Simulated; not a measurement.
# Lu vacancy in Lu₂Pt₂O₇: how the atoms around it move

A Lu vacancy in Lu₂Pt₂O₇, a crystal with space group Fd3̄m: charge state −1, in a supercell of 21 atoms. The atoms were relaxed with PBEsol.

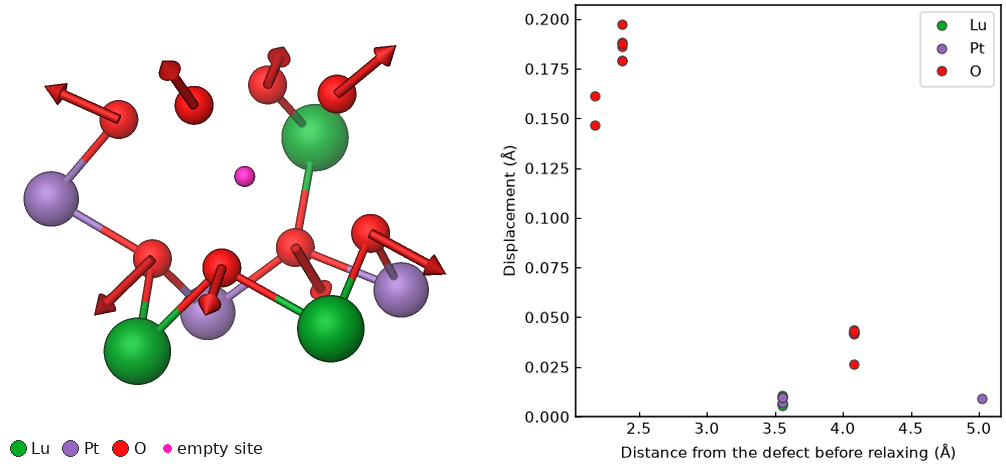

Left: the surroundings of the defect before relaxing, with arrows 8 times as long as the displacements. Right: how far each atom moves.

The nearest neighbours of the empty site are eight O. Their distance from it grows from 2.33 to 2.50 Å on average. The largest displacement is 0.20 Å; beyond 3.6 Å, half the shortest distance between a defect and its periodic image, no atom moves by more than 0.05 Å.

Run time: 13 s on 4 threads of Arm Neoverse V2, shared host (relaxation of atoms, PBEsol, Lu3Pt4O14, 21 atoms, charge -1, k-mesh 1×1×1, cutoff 420 eV).
